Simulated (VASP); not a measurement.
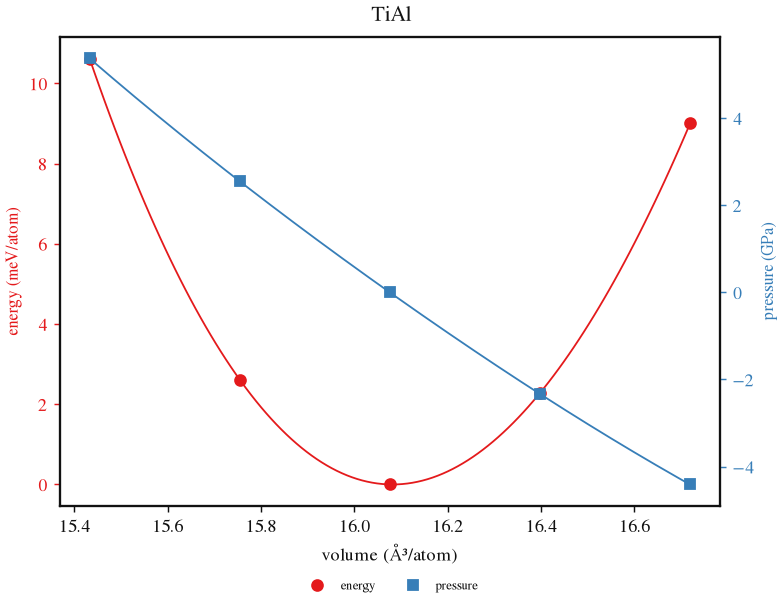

The picture above shows the energy and pressure against volume for TiAl, space group P4/mmm (No. 123).

Cell as given: a = 2.822 Å, b = 2.822 Å, c = 4.036 Å, α = 90.00°, β = 90.00°, γ = 90.00°; 2 atoms.

How it was computed, with VASP 6.6.1: plane-wave DFT, no spin polarisation; energies at scaled volumes of the given cell, shape and fractions fixed, counted from the fit's minimum, third-order Birch-Murnaghan fit. Level: r2SCAN.

- k mesh: 8×8×6
- occupations: Fermi–Dirac
- smearing width: 0.05 eV
- potentials: VASP PAW PBE potentials, recommended
- wave cutoff: 520 eV

What equilibrium volume and bulk modulus follow from the curve?

Answer. A third-order Birch–Murnaghan fit gives V0 = 16.08 Å³/atom, B0 = 122 GPa and B′ = 3.9.

How does the pressure vary with volume?

Answer. It falls from 5.37 GPa at volume 15.43 Å³/atom to −4.41 GPa at 16.72 Å³/atom, and changes sign near 16.08 Å³/atom.

Keep in mind: shape and atomic fractions are frozen while scaling, which makes layered, chain and framework solids too stiff.

The computed values:

```csv
volume (Å³/atom),energy (meV/atom),pressure (GPa)
15.43,10.61,5.37
15.75,2.61,2.55
16.08,0.00,0.00
16.40,2.28,-2.33
16.72,9.00,-4.41
```

Cost: 6 timed runs behind this (r2SCAN equation of state; inputs of 2 atoms) took 44 s to 3.8 min of wall time each (median 46 s), on one MPI rank of Intel Xeon Platinum 8488C (Sapphire Rapids). Launch command: `mpirun -np 1 vasp_std > vasp.out`. The hosts were shared with other jobs, which can slow a run.
